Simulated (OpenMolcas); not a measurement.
# PBE0/def2-SVP run of BH (SMILES [BH])

Aim: an optimisation with harmonic vibrations of BH. 

The results are computed with OpenMolcas 26.06.

**Measured values to compare with.**

From Huber and Herzberg, Constants of Diatomic Molecules, for the gas: harmonic wavenumber 2366.9 cm⁻¹.

The runs below are set against these values where they give the same quantity.

### Step 1. The system as given

BH: 2 atoms, total charge 0, spin state singlet. SMILES: `[BH]`. Geometry: the measured bond length. The run starts from this shape.

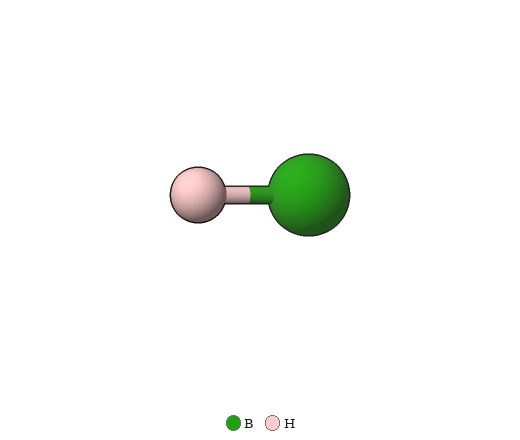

Viewed from a chosen angle; boron green, hydrogen pink.

### Step 2. An optimisation with harmonic vibrations at PBE0/def2-SVP

The input, calc.input:

```
* BH Kohn-Sham DFT
&gateway
baslib=$CurrDir
coord
2
angstrom
B        0.000000       0.000000       0.000000
H        0.000000       0.000000       1.232400
basis=def2-SVP
group=NoSym
>>> EXPORT MOLCAS_MAXITER=50
>>> Do While
&seward
&scf
ksdft=PBE0
prorbitals=0
&slapaf
>>> EndDo
>>> COPY $Project.Opt.xyz $CurrDir/final.xyz
>>> COPY $Project.slapaf.h5 $CurrDir/final.slapaf.h5
&mckinley
```

The basis set def2-SVP is read from a file made from the Basis Set Exchange's data (not shown).

Run with:

```sh
export MOLCAS_MEM=1860
pymolcas calc.input > calc.log
```

Log:

```text
--- Start Module: gateway ---
[...]
--- Stop Module: gateway /rc=_RC_ALL_IS_WELL_ ---
[...]
      Basis functions           19
[...]
       Convergence after   7 Iterations
[...]
::    Total KS-DFT energy                             -25.2175864586
[...]
 *              Molecular gradients               *
 **************************************************
  Irreducible representation: a
 ------------------------------------------------------------------------------------------
                              X                       Y                       Z
 ------------------------------------------------------------------------------------------
  B1                1.76223937475445E-16   -1.29533082560007E-16    7.70091268413853E-03
  H2               -1.69393463788787E-16    1.30400444297995E-16   -7.70091268413897E-03
 ------------------------------------------------------------------------------------------
[...]
 Geometry is converged in   3 iterations to a Minimum Structure
*****************************************************************************************************************
*****************************************************************************************************************
++ Geometry section
********************************************************************************
  Geometrical information of the final structure
********************************************************************************
  NOTE: on convergence the final predicted structure will be printed here.
  This is not identical to the structure printed in the head of the output.
 *********************************************************
[...]
       Convergence after   2 Iterations
[...]
::    Total KS-DFT energy                             -25.2177285140
[...]
      Total spin, S                                     0.0000000000
[...]
      Total electronic charge=    6.000000
      Total            charge=   -0.000000
[...]
      Dipole Moment (debye):
      Origin of the operator (angstrom)=    0.0000    0.0000    0.0951
                   X= -3.9398E-16               Y= -1.0126E-15               Z=  1.6030E+00           Total=  1.6030E+00
      Quadrupole Moment (debye*angstrom):
[...]
--- Start Module: alaska ---
[...]
--- Stop Module: alaska /rc=_RC_ALL_IS_WELL_ ---
--- Start Module: slapaf ---
[...]
     Frequency:      2362.61
[...]
        Frequency:         2362.61 cm-1
      ---------------------------------
[...]
--- Stop Module: slapaf /rc=_RC_ALL_IS_WELL_ ---
[...]
```

Run time: 11 s. Hardware: 1 thread of Arm Neoverse V1, shared host; peak memory 0.37 GiB.

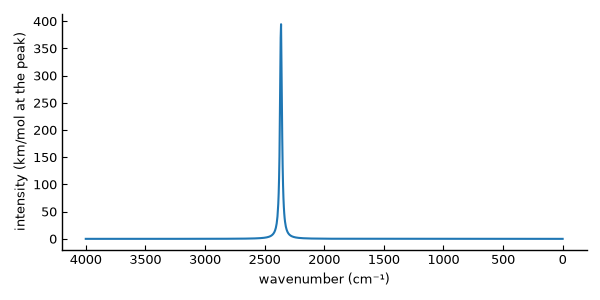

Harmonic infrared spectrum, unscaled, lines broadened by 10 cm⁻¹.

### Step 3. Results

Level: PBE0/def2-SVP.

```
                                                           quantity             value
                                                       total energy      -25.21773 Eh
                                                      dipole moment            1.60 D
                                                        HOMO energy          -6.60 eV
                                                        LUMO energy          -2.30 eV
                                                      HOMO–LUMO gap           4.30 eV
                                                harmonic wavenumber         2363 cm⁻¹
                                                  zero-point energy       14.1 kJ/mol
ideal-gas entropy at 298.15 K and 1 atm (symmetry number 1 as used)  41.1 cal/(mol K)
```

**Reading.** At the final geometry: Bond lengths: B1–H2 1.252 Å. The one mode is real, so the shape is a minimum at this level. The measured harmonic wavenumber is 2367 cm⁻¹ (Huber and Herzberg, Constants of Diatomic Molecules); the computed value is 4 cm⁻¹ (0.2 %) too low.
